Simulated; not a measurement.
# CH₅F₂NSi₂: single points with varied inputs, part 2 of 2

Gaussian basis; the settings change from run to run. Earlier steps stand in the parts before.

## 7. MP2/def2-SVPD

Options: the search for lower states set to off.

Contents of in.yaml:

```yaml
crystal:
  periodic: [false, false, false]
  atoms:
    - {symbol: N, position_ang: [0.569425, 0.931311, 1.665257]}
    - {symbol: C, position_ang: [-0.498824, 0.316112, 1.465311]}
    - {symbol: F, position_ang: [-1.512162, 0.310603, 2.362651]}
    - {symbol: Si, position_ang: [-0.743551, -0.710815, -0.109729]}
    - {symbol: F, position_ang: [-2.227201, -0.440818, -0.649903]}
    - {symbol: Si, position_ang: [0.881047, -0.031092, -1.647279]}
    - {symbol: H, position_ang: [0.598012, 1.405015, 2.570018]}
    - {symbol: H, position_ang: [-0.663636, -2.142398, 0.277993]}
    - {symbol: H, position_ang: [0.809621, 1.439678, -1.831728]}
    - {symbol: H, position_ang: [0.636305, -0.708229, -2.948866]}
    - {symbol: H, position_ang: [2.216264, -0.426468, -1.133225]}
basis:
  gaussian: {orbitals: def2-SVPD}
hamiltonian: {xc: {name: HF}}
correlation: {method: mp2}
scf: {lower_state_search: off}
```

Run with:

```console
> dft run in.yaml --threads 4 --pin off --events-out ev --progress --plain --max-ram 10444MiB
```

Output:

```text
Functional definition: HF
  name "HF"
  cite "Fock, Z. Phys. 61, 126 (1930) doi:10.1007/BF01340294"
  parent pbe
  exchange = exact_x
  correlation = 0
these checks for a lower state are left out or cut short: stability, starts, cluster_reference, orbital_swaps, neighbouring_geometries, increment
1694 factors; integrals over basis functions are off by at most 9.7e-4 eV
mean field evaluation 1: about -23713.5621 eV, gradient 4.2e1 eV
mean field evaluation 2: about -23713.6254 eV, gradient 4.2e1 eV
mean field evaluation 4: about -23717.8039 eV, gradient 4.0e0 eV
mean field evaluation 8: about -23717.8952 eV, gradient 2.3e-1 eV
mean field -23717.89557718 eV, -871.6165858942 hartree, gradient 6.7e-7 eV, S^2 0.000000; 0 other end points of the search recorded, 0 dependent functions left out
14 core orbitals not correlated: weight in the atoms' cores, before any rotation towards them, 1.000 or more for the frozen orbitals, at most 0.000 for the correlated occupied ones
reference -23717.89557718 eV, -871.6165858942 hartree; 18, 18 occupied and 142, 142 virtual orbitals, 1694 factors
second order -24.30342815 eV of doubles, -0.00000000 eV of singles
Total energy: -23742.19900533 eV, -872.5097204054 hartree
Checks for a lower state left out: stability, starts, cluster_reference, orbital_swaps, neighbouring_geometries, increment
```

Wall time 1.4 s (4 threads of Intel Xeon at 2.60GHz, shared host); peak memory 0.46 GiB.

## 8. revPBE0/def2-TZVP

Options: charge -1, multiplicity 2, a point charge of -1.00 e beside it, D4 dispersion, high accuracy.

Edit in.yaml of step 7 so:

```diff
@@ -15,5 +15,6 @@
 basis:
-  gaussian: {orbitals: def2-SVPD}
-hamiltonian: {xc: {name: HF}}
-correlation: {method: mp2}
-scf: {lower_state_search: off}
+  gaussian: {orbitals: def2-TZVP, point_charges: [{charge: -1.00, position_ang: [5.974, -0.410, -0.218]}]}
+total_charge: -1
+magnetization: {spin_polarized: true, initial_magnetization: 1}
+hamiltonian: {xc: {name: revPBE0}, dispersion: d4}
+accuracy: high
```

Launched as before.

Output:

```text
Functional definition: revPBE0
  name "revPBE0"
  cite "Zhang & Yang, Phys. Rev. Lett. 80, 890 (1998) doi:10.1103/PhysRevLett.80.890"
  cite "Adamo & Barone, J. Chem. Phys. 110, 6158 (1999) doi:10.1063/1.478522"
  cite "Perdew, Burke & Ernzerhof, Phys. Rev. Lett. 77, 3865 (1996) doi:10.1103/PhysRevLett.77.3865"
  parameter a = 0.25
  parameter kappa = 1.245
  parameter beta = 0.06672455060314922
  exchange = (1 - a)*pbe_x(kappa = kappa, mu = beta*pi^2/3) + a*exact_x
  correlation = pbe_c(beta = beta)
4120 factors; integrals over basis functions are off by at most 4.7e-8 eV
mean field evaluation 1: about -23787.7897 eV, gradient 3.5e1 eV
mean field evaluation 2: about -23771.0667 eV, gradient 6.6e1 eV
mean field evaluation 4: about -23792.6317 eV, gradient 4.1e0 eV
mean field evaluation 8: about -23792.7775 eV, gradient 3.4e-1 eV
mean field evaluation 16: about -23792.7791 eV, gradient 2.6e-3 eV
mean field evaluation 32: about -23792.7791 eV, gradient 6.0e-7 eV
mean field -23792.77906311 eV, -874.3685032446 hartree, gradient 9.2e-8 eV, S^2 0.754222; 2 other end points of the search recorded, 0 dependent functions left out
reference -23792.77906754 eV, -874.3685034072 hartree; 33, 32 occupied and 195, 196 virtual orbitals, 4120 factors
Total energy: -23793.44770621 eV, -874.3930754252 hartree
```

Run time: 18 s. Hardware: 4 threads of Intel Xeon at 2.60GHz, shared host; peak memory 1.8 GiB.

⟨S²⟩ 0.754.

## 9. r2SCAN/def2-SVPD

This run has multiplicity 3, a grid of angular degree 47, D4 dispersion, high accuracy.

Edit in.yaml of step 8 so:

```diff
@@ -15,6 +15,6 @@
 basis:
-  gaussian: {orbitals: def2-TZVP, point_charges: [{charge: -1.00, position_ang: [5.974, -0.410, -0.218]}]}
-total_charge: -1
-magnetization: {spin_polarized: true, initial_magnetization: 1}
-hamiltonian: {xc: {name: revPBE0}, dispersion: d4}
+  gaussian: {orbitals: def2-SVPD, final_grid: {core_spheres: 20, valence_spheres: 16, degree: 47}}
+magnetization: {spin_polarized: true, initial_magnetization: 2}
+hamiltonian: {xc: {name: r2SCAN}, dispersion: d4}
 accuracy: high
+output: {forces: true}
```

Same command.

Output:

```text
Functional definition: r2SCAN
  name "r2SCAN"
  cite "Furness, Kaplan, Ning, Perdew & Sun, J. Phys. Chem. Lett. 11, 8208 (2020) doi:10.1021/acs.jpclett.0c02405"
  cite "Furness, Kaplan, Ning, Perdew & Sun, J. Phys. Chem. Lett. 11, 9248 (2020) doi:10.1021/acs.jpclett.0c03077"
  parent r2scan
  parameter k0 = 0.174
  parameter k1 = 0.065
  parameter a1 = 4.9479
  exchange = r2scan_x(k0 = k0, k1 = k1, a1 = a1)
  correlation = r2scan_c
3494 factors; integrals over basis functions are off by at most 3.5e-9 eV
mean field evaluation 1: about -23765.8028 eV, gradient 4.9e1 eV
mean field evaluation 2: about -23611.5503 eV, gradient 1.3e2 eV
mean field evaluation 4: about -23767.8988 eV, gradient 3.8e1 eV
mean field evaluation 8: about -23777.7787 eV, gradient 2.3e0 eV
mean field evaluation 16: about -23777.8165 eV, gradient 1.2e-1 eV
mean field evaluation 32: about -23777.8284 eV, gradient 2.2e-7 eV
mean field evaluation 64: about -23777.8144 eV, gradient 4.5e-1 eV
mean field evaluation 96: about -23777.1845 eV, gradient 3.9e0 eV
mean field -23777.82835469 eV, -873.8190748438 hartree, gradient 2.0e-8 eV, S^2 2.008851; 8 other end points of the search recorded, 0 dependent functions left out
the calculation of the forces begins
reference -23777.82836010 eV, -873.8190750426 hartree; 33, 31 occupied and 141, 143 virtual orbitals, 3494 factors
Total energy: -23777.89327461 eV, -873.8214606071 hartree
Atom 0 at     0.569425     0.931311     1.665257 Å, force     3.213326     4.515921     2.664921 eV/Å
Atom 1 at    -0.498824     0.316112     1.465311 Å, force    -4.261346    -4.298448    -3.781584 eV/Å
Atom 2 at    -1.512162     0.310603     2.362651 Å, force    -0.408539     0.488625     0.503996 eV/Å
Atom 3 at    -0.743551    -0.710815    -0.109729 Å, force     1.476395    -0.387335     1.234389 eV/Å
Atom 4 at    -2.227201    -0.440818    -0.649903 Å, force    -1.471972     0.169292    -0.480646 eV/Å
Atom 5 at     0.881047    -0.031092    -1.647279 Å, force    -0.198659     0.019062    -0.000095 eV/Å
Atom 6 at     0.598012     1.405015     2.570018 Å, force     1.673159    -0.235733     0.123133 eV/Å
Atom 7 at    -0.663636    -2.142398     0.277993 Å, force    -0.256838    -0.323370    -0.258763 eV/Å
Atom 8 at     0.809621     1.439678    -1.831728 Å, force     0.031230     0.132174    -0.009902 eV/Å
Atom 9 at     0.636305    -0.708229    -2.948866 Å, force     0.003825    -0.047525    -0.098696 eV/Å
Atom 10 at     2.216264    -0.426468    -1.133225 Å, force     0.199420    -0.032664     0.103248 eV/Å
Dipole moment:     0.439702     0.102539     0.160272 e Å
```

Wall time 38 s (4 threads of Intel Xeon at 2.60GHz, shared host); peak memory 1 GiB.

Largest force 7.137 eV/Å, dipole 2.30 D, ⟨S²⟩ 2.009.

## 10. B2GP-PLYP/aug-cc-pVTZ

This run has density fitting with def2-universal-jkfit.

Edit in.yaml of step 9 so:

```diff
@@ -15,6 +15,4 @@
 basis:
-  gaussian: {orbitals: def2-SVPD, final_grid: {core_spheres: 20, valence_spheres: 16, degree: 47}}
-magnetization: {spin_polarized: true, initial_magnetization: 2}
-hamiltonian: {xc: {name: r2SCAN}, dispersion: d4}
-accuracy: high
+  gaussian: {orbitals: aug-cc-pVTZ, fitting: {mean_field: def2-universal-jkfit}}
+hamiltonian: {xc: {name: B2GP-PLYP}}
 output: {forces: true}
```

Same command.

Output:

```text
Functional definition: B2GP-PLYP
  name "B2GP-PLYP"
  cite "Karton, Tarnopolsky, Lamère, Schatz & Martin, J. Phys. Chem. A 112, 12868 (2008) doi:10.1021/jp801805p"
  cite "Becke, Phys. Rev. A 38, 3098 (1988) doi:10.1103/PhysRevA.38.3098"
  cite "Lee, Yang & Parr, Phys. Rev. B 37, 785 (1988) doi:10.1103/PhysRevB.37.785"
  parameter a = 0.65
  parameter c = 0.36
  exchange = (1 - a)*b88_x + a*exact_x
  correlation = (1 - c)*lyp_c + c*(mp2_os + mp2_ss)
652 factors; integrals over basis functions are off by at most 1.1e0 eV
mean field evaluation 1: about -23770.4199 eV, gradient 5.0e1 eV
mean field evaluation 2: about -23770.4200 eV, gradient 5.0e1 eV
mean field evaluation 4: about -23774.8799 eV, gradient 5.6e0 eV
mean field evaluation 8: about -23774.9605 eV, gradient 6.3e-2 eV
mean field evaluation 16: about -23774.9604 eV, gradient 4.6e-5 eV
mean field -23774.96044350 eV, -873.7136810515 hartree, gradient 3.5e-6 eV, S^2 0.000000; 0 other end points of the search recorded, 0 dependent functions left out
14 core orbitals not correlated: weight in the atoms' cores, before any rotation towards them, 1.000 or more for the frozen orbitals, at most 0.000 for the correlated occupied ones
reference -23774.96060483 eV, -873.7136869804 hartree; 18, 18 occupied and 367, 367 virtual orbitals, 652 factors
second order -34.99920990 eV of doubles, -0.00000000 eV of singles
the calculation of the forces begins
Total energy: -23787.56032039 eV, -874.1767179870 hartree
Atom 0 at     0.569425     0.931311     1.665257 Å, force     0.288904     0.235197     0.192178 eV/Å
Atom 1 at    -0.498824     0.316112     1.465311 Å, force    -0.063742    -0.138291    -0.221280 eV/Å
Atom 2 at    -1.512162     0.310603     2.362651 Å, force    -0.219045     0.001819     0.208970 eV/Å
Atom 3 at    -0.743551    -0.710815    -0.109729 Å, force     0.269363    -0.267135     0.119505 eV/Å
Atom 4 at    -2.227201    -0.440818    -0.649903 Å, force    -0.306745     0.061418    -0.102039 eV/Å
Atom 5 at     0.881047    -0.031092    -1.647279 Å, force     0.143347     0.048750    -0.147435 eV/Å
Atom 6 at     0.598012     1.405015     2.570018 Å, force    -0.002558    -0.048202    -0.097468 eV/Å
Atom 7 at    -0.663636    -2.142398     0.277993 Å, force    -0.017725     0.139889    -0.033016 eV/Å
Atom 8 at     0.809621     1.439678    -1.831728 Å, force     0.007025    -0.137770     0.015199 eV/Å
Atom 9 at     0.636305    -0.708229    -2.948866 Å, force     0.024239     0.065177     0.117549 eV/Å
Atom 10 at     2.216264    -0.426468    -1.133225 Å, force    -0.123063     0.039147    -0.052161 eV/Å
Dipole moment:     0.238120    -0.054648     0.018599 e Å
```

It took 19 s on 4 threads of Intel Xeon at 2.60GHz, shared host; peak memory 1.1 GiB.

Largest force 0.419 eV/Å, dipole 1.18 D.

## 11. The runs in one table

```
                level  charge  multiplicity               geometry  functions  energy (eV)    time
          HSE06/6-31G      -1             2                 scaled         72   -23772.168   1.9 s
       SPW92/def2-SVP       0             1                 shaken        117   -23665.325   1.7 s
   PBE0-DH/cc-pVTZ-DK       0             1                 shaken        258   -23824.769    12 s
        wPBEh/pcseg-2       0             1                relaxed        258   -23789.405   3.1 s
     SPW92/def2-mTZVP       0             1                relaxed        135   -23681.658  0.65 s
        MP2/def2-SVPD       0             1                relaxed        174   -23742.199   1.4 s
    revPBE0/def2-TZVP      -1             2  relaxed, point charge        228   -23793.448    18 s
     r2SCAN/def2-SVPD       0             3                relaxed        174   -23777.893    38 s
B2GP-PLYP/aug-cc-pVTZ       0             1                relaxed        399   -23787.560    19 s
```

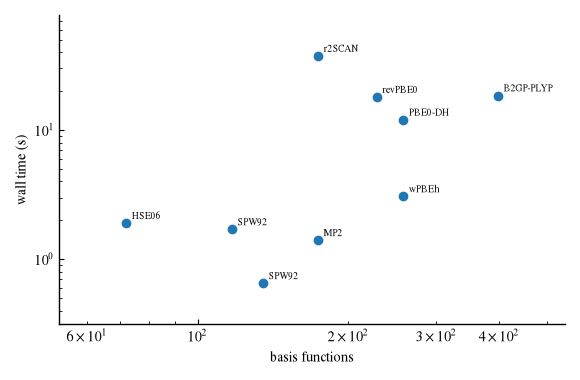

Wall time against the number of basis functions (shared host).

## 12. Summary of results

The summary covers parts 1 to 2.

| quantity | value |
| --- | --- |
| runs | 9 |
| quickest | SPW92/def2-mTZVP, 0.65 s |
| slowest | r2SCAN/def2-SVPD, 38 s |
| spread of total energies, same state and geometry | 107.7 eV |

r2SCAN/def2-SVPD took 58 times as long as SPW92/def2-mTZVP. The jobs differ in tasks and options as well as level. Total energies at one charge and spin differ by 108 eV between levels, so only differences within one level mean anything. At the PBE0-D4/def2-TZVP geometry and in the same state, runs without warnings or point charges leave forces up to 0.42 eV/Å (B2GP-PLYP/aug-cc-pVTZ), against 3.1 eV/Å where the atoms were moved.
